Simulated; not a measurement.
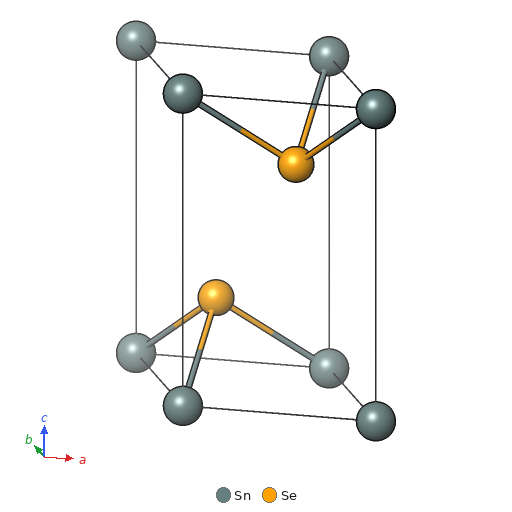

System: SnSe₂, space group P-3m1 (No. 164). The picture shows the cell.

Structure:
```yaml
crystal:
  lattice:
    - [3.81100, 0.00000, 0.00000]
    - [-1.90550, 3.30042, 0.00000]
    - [0.00000, 0.00000, 6.13700]
  atoms:
    - { symbol: Sn, position: [0.00000, 0.00000, 0.00000] }
    - { symbol: Se, position: [0.33333, 0.66667, 0.25000] }
    - { symbol: Se, position: [0.66667, 0.33333, 0.75000] }
```

Calculation: one atom of a crystal moved over a plane, all else fixed, by plane-wave density functional theory with PAW datasets, free energies less that of the undisturbed cell. Level: r2SCAN, no spin polarisation.

| setting | value |
| --- | --- |
| wave cutoff | 500 eV |
| k mesh | 12×12×6 |
| occupations | Gaussian |
| smearing width | 0.05 eV |
| k shift | (0, 0, 0) (mesh steps) |
| start | as given |
| moved atom | 2 |
| direction 1 | (0.7071, 0.7071, 0) (Cartesian unit vector) |
| direction 2 | (0, 0, 1) (Cartesian unit vector) |

What does the calculation give for the map of the energy change over displacement d2 and displacement d1? The grid: displacement d2 −0.3, 0, 0.3 Å; displacement d1 −0.3, 0, 0.3 Å.

At the origin the energy is lower than all eight neighbouring grid points, so a minimum lies at or close to the given structure. The energy change is least, 0.00 eV/cell, at displacement d2 of 0 Å and displacement d1 of 0 Å, and largest, 1.09 eV/cell, at displacement d2 of −0.3 Å and displacement d1 of 0.3 Å. Near the origin the softest direction lies along displacement d1; the curvature across the valley is 2.3 times that along it.

Energy change (eV/cell); rows displacement d1 (Å), columns displacement d2 (Å):
```tsv
	-0.3	0	0.3
-0.3	0.96	0.16	0.32
0	0.60	0.00	0.26
0.3	1.09	0.22	0.34
```

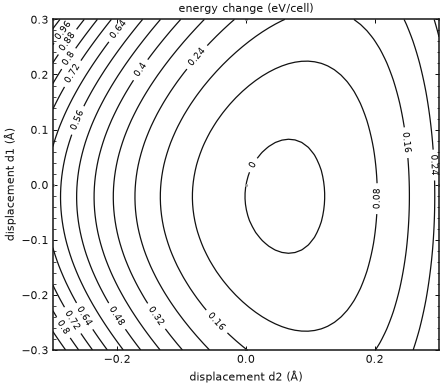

Note: gap closes along the scan on a mesh chosen for the insulator; reference crystal is not relaxed.

Timing: 9 of the runs behind this (r2SCAN single point; inputs of 3 atoms) took 14 to 90 s of wall time each (median 74 s), on one thread of Intel Xeon 6975P-C (Granite Rapids). Launch command: `dft run input.yaml --threads 1 --pin off --max-ram 2560MiB --backend cpu --events-out ev --progress --plain --runs-dir out`. The hosts were shared with other jobs. The program was a development build.
